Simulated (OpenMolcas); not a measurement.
Multiconfigurational calculation, with input and output: Pr³⁺

Pr³⁺, among 6 point charges of −1 e at 2.73 Å, octahedron (Oh), whose field is part of the energies. Computed at this level: state-averaged SS-CASPT2, IPEA shift 0.25, imaginary shift 0.1 hartree, closed shells 5s 5p correlated, active space 2 electrons in the shell 4f, basis ANO-RCC-VDZP, DKH2 scalar Hamiltonian, spin-orbit coupling by RASSI with atomic mean-field integrals (OpenMolcas).

## The input
```
&GATEWAY
Coord
1

Pr 0.0 0.0 0.0
Basis=ANO-RCC-VDZP
Group=XYZ
NoMove
AngMom=0.0 0.0 0.0
AMFI
XField
3 Angstrom 0
2.730000 0.000000 0.000000 -1.000000
0.000000 2.730000 0.000000 -1.000000
0.000000 0.000000 2.730000 -1.000000
&SEWARD
&RASSCF
FileOrb=start.orb
Symmetry=1
Spin=3
nActEl=2 0 0
Inactive=15 12
Ras2=0 7
CIRoot=21 21 1
SDav=21
CIMx=300
Iter=120 100
PrWF=0.3
OrbListing=Nothing
MaxOrb=0
>>> COPY $Project.JobIph JOB001
&RASSCF
FileOrb=start.orb
Symmetry=1
Spin=1
nActEl=2 0 0
Inactive=15 12
Ras2=0 7
CIRoot=28 28 1
SDav=28
CIMx=300
Iter=120 100
PrWF=0.3
OrbListing=Nothing
MaxOrb=0
CIOnly
>>> COPY $Project.JobIph JOB002
&RASSI
NrOfJobIphs=2 21 27
1 2 3 4 5 6 7 8 9 10 11 12 13 14 15 16 17 18 19 20 21
1 2 3 4 5 6 7 8 9 10 11 12 13 14 15 16 17 18 19 20 21 22 23 24 25 26 27
IphNames
JOB001
JOB002
EJob
SpinOrbit
DIPRint=1.0
SOCoupling=1000.0
Subsets=2
Property=9
'ANGMOM' 1 'ANGMOM' 2 'ANGMOM' 3 'MLTPL  1' 1 'MLTPL  1' 2 'MLTPL  1' 3
'AMFI' 1 'AMFI' 2 'AMFI' 3
SOProperty=3
'ANGMOM' 1 'ANGMOM' 2 'ANGMOM' 3
>>> COPY JOB001 $Project.JobIph
&CASPT2
Multistate=21 1 2 3 4 5 6 7 8 9 10 11 12 13 14 15 16 17 18 19 20 21
NoMult
Frozen=14 9
IPEA=0.25
Imaginary=0.1
MaxIter=60
WThr=0.0 0.3 0.05
PrWF=0.5
NoMix
>>> COPY JOB002 $Project.JobIph
&CASPT2
Multistate=27 1 2 3 4 5 6 7 8 9 10 11 12 13 14 15 16 17 18 19 20 21 22
23 24 25 26 27
NoMult
Frozen=14 9
IPEA=0.25
Imaginary=0.1
MaxIter=60
WThr=0.0 0.3 0.05
PrWF=0.5
NoMix
```

The file start.orb holds starting orbitals from an earlier step. A driver script formed the levels outside the program, from RASSI's spin-orbit matrix and the CASPT2 energies (for multi-state variants, the effective Hamiltonian), averaged over the components of each term or state. The log and the time are those of the CASPT2 step.

Hardware: 1 thread of Arm Neoverse V1, 24 GiB of memory available, shared host.

Launched with:
```bash
OMP_NUM_THREADS=1 MOLCAS_MEM=2252 MOLCAS_PROJECT=a pymolcas a.inp > a.log  # once for each step of the input, in one work folder
```

## Log (extracts)
```
--- CASPT2 ---
Orbital specifications:
      -----------------------

      Symmetry species                           1   2
                                                ag  au
      Frozen orbitals                           14   9
      Inactive orbitals                          1   3
      Active orbitals                            0   7
      Secondary orbitals                        21  13
      Deleted orbitals                           0   0
      Number of basis functions                 36  32
Type of calculation                        SS-CASPT2
      Fock operator                              state-specific
      IPEA shift                                 0.25
      Real shift                                 0.00
      Imaginary shift                            0.10
      The input orbitals will be transformed to quasi-canonical
Reference energy:       -9231.9749048619
      E2 (Non-variational):      -0.2010678841
      Shift correction:          -0.0002034561
      E2 (Variational):          -0.2012713403
      Total energy:           -9232.1761762022
      Residual norm:              0.0000007945
      Reference weight:           0.94259
      Contributions to the CASPT2 correlation energy
      Active & Virtual Only:         -0.0034233356
      One Inactive Excited:          -0.0515403913
      Two Inactive Excited:          -0.1461041572
Reference energy:       -9231.9749048619
      E2 (Non-variational):      -0.2010657440
      Shift correction:          -0.0002034408
      E2 (Variational):          -0.2012691848
      Total energy:           -9232.1761740467
      Residual norm:              0.0000007945
      Reference weight:           0.94259
      Contributions to the CASPT2 correlation energy
      Active & Virtual Only:         -0.0034233434
      One Inactive Excited:          -0.0515382500
      Two Inactive Excited:          -0.1461041506
::    CASPT2 Root  1     Total energy:  -9232.17617620
::    CASPT2 Root  2     Total energy:  -9232.17617405
::    CASPT2 Root  3     Total energy:  -9232.17618062
::    CASPT2 Root  4     Total energy:  -9232.17569897
::    CASPT2 Root  5     Total energy:  -9232.17569748
::    CASPT2 Root  6     Total energy:  -9232.17569894
::    CASPT2 Root  7     Total energy:  -9232.17475143
::    CASPT2 Root  8     Total energy:  -9232.17483634
::    CASPT2 Root  9     Total energy:  -9232.17526972
::    CASPT2 Root 10     Total energy:  -9232.17528247
::    CASPT2 Root 11     Total energy:  -9232.17529677
::    CASPT2 Root 12     Total energy:  -9232.15300676
::    CASPT2 Root 13     Total energy:  -9232.15300730
::    CASPT2 Root 14     Total energy:  -9232.15300107
::    CASPT2 Root 15     Total energy:  -9232.15350227
::    CASPT2 Root 16     Total energy:  -9232.15342659
::    CASPT2 Root 17     Total energy:  -9232.15342713
::    CASPT2 Root 18     Total energy:  -9232.15367906
::    CASPT2 Root 19     Total energy:  -9232.06723422
::    CASPT2 Root 20     Total energy:  -9232.06728186
::    CASPT2 Root 21     Total energy:  -9232.06725867
--- CASPT2 ---
Orbital specifications:
      -----------------------

      Symmetry species                           1   2
                                                ag  au
      Frozen orbitals                           14   9
      Inactive orbitals                          1   3
      Active orbitals                            0   7
      Secondary orbitals                        21  13
      Deleted orbitals                           0   0
      Number of basis functions                 36  32
Type of calculation                        SS-CASPT2
      Fock operator                              state-specific
      IPEA shift                                 0.25
      Real shift                                 0.00
      Imaginary shift                            0.10
      The input orbitals will be transformed to quasi-canonical
Reference energy:       -9231.9438316180
      E2 (Non-variational):      -0.2011380627
      Shift correction:          -0.0002299390
      E2 (Variational):          -0.2013680017
      Total energy:           -9232.1451996197
      Residual norm:              0.0000000835
      Reference weight:           0.94201
      Contributions to the CASPT2 correlation energy
      Active & Virtual Only:         -0.0054954180
      One Inactive Excited:          -0.0496139514
      Two Inactive Excited:          -0.1460286932
Reference energy:       -9231.9436539668
      E2 (Non-variational):      -0.2043938016
      Shift correction:          -0.0008763474
      E2 (Variational):          -0.2052701490
      Total energy:           -9232.1489241158
      Residual norm:              0.0000002868
      Reference weight:           0.93820
      Contributions to the CASPT2 correlation energy
      Active & Virtual Only:         -0.0067155459
      One Inactive Excited:          -0.0515124755
      Two Inactive Excited:          -0.1461657802
::    CASPT2 Root  1     Total energy:  -9232.14519962
::    CASPT2 Root  2     Total energy:  -9232.14892412
::    CASPT2 Root  3     Total energy:  -9232.14908353
::    CASPT2 Root  4     Total energy:  -9232.14907118
::    CASPT2 Root  5     Total energy:  -9232.14518431
::    CASPT2 Root  6     Total energy:  -9232.14504470
::    CASPT2 Root  7     Total energy:  -9232.14456653
::    CASPT2 Root  8     Total energy:  -9232.14459201
::    CASPT2 Root  9     Total energy:  -9232.14446720
::    CASPT2 Root 10     Total energy:  -9232.09512568
::    CASPT2 Root 11     Total energy:  -9232.09512019
::    CASPT2 Root 12     Total energy:  -9232.09510344
::    CASPT2 Root 13     Total energy:  -9232.09337626
::    CASPT2 Root 14     Total energy:  -9232.09336741
::    CASPT2 Root 15     Total energy:  -9232.06972391
::    CASPT2 Root 16     Total energy:  -9232.06960038
::    CASPT2 Root 17     Total energy:  -9232.06850193
::    CASPT2 Root 18     Total energy:  -9232.06861886
::    CASPT2 Root 19     Total energy:  -9232.06858606
::    CASPT2 Root 20     Total energy:  -9232.06859067
::    CASPT2 Root 21     Total energy:  -9232.06857312
::    CASPT2 Root 22     Total energy:  -9232.06875366
::    CASPT2 Root 23     Total energy:  -9232.06422126
::    CASPT2 Root 24     Total energy:  -9232.06422128
::    CASPT2 Root 25     Total energy:  -9232.06420927
::    CASPT2 Root 26     Total energy:  -9232.06662171
::    CASPT2 Root 27     Total energy:  -9232.06664942
```

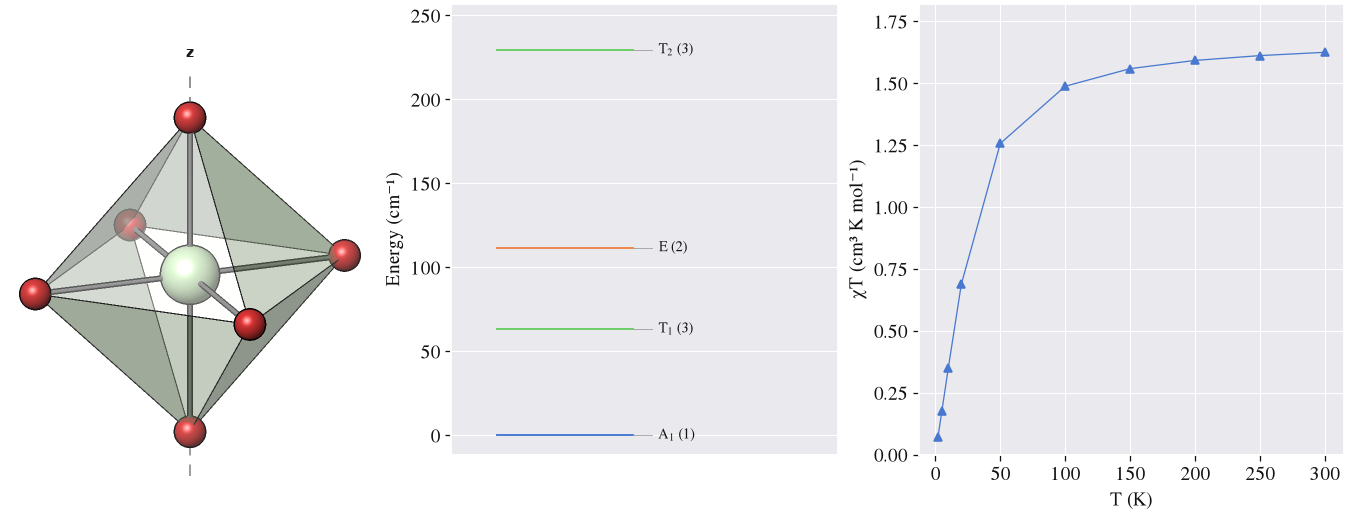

*Pr³⁺ (4f²) among 6 point charges of −1 e at 2.73 Å, arranged as: octahedron (Oh), with its levels and susceptibility. Labels give the representation in O, Td, D4 or D3 as the site allows (double group for half-integer spin) where it could be assigned and, in brackets, the degeneracy; spin-free states, where drawn, share the zero of the spin-orbit levels. Powder susceptibility by Van Vleck's formula.*

The ground level is A₁, non-degenerate, 97 % from states of spin multiplicity 3 (of the 28 states of multiplicity 1, 27 enter the spin-orbit step), effective J = 4.00, with |mJ| = 0 the largest share (58 %). The next level lies at 63 cm⁻¹ (T₁). The lowest J multiplet spreads over 229 cm⁻¹. χT is 0.0701 cm³ K mol⁻¹ at 2 K and 1.63 at 300 K, an effective moment of 3.61 μB.

## Results in brief

- outcome: converged; degenerate states are split by up to 241 cm⁻¹
- energy of the lowest spin-free term: −9232.17618 hartree
- energy of the lowest spin-orbit level: −9232.18841 hartree
- CASPT2 correlation energy: −0.2013 hartree
- largest spread among components of a term: 241.1 cm⁻¹
- lowest reference weight: 0.927
- wall time: 11 s

## Notes

The components of ¹T1, which symmetry makes degenerate, are split by 241 cm⁻¹ in CASPT2. This is an artefact; the levels of such states rest on averages and are uncertain by about as much. Limits: point charges have no covalency.
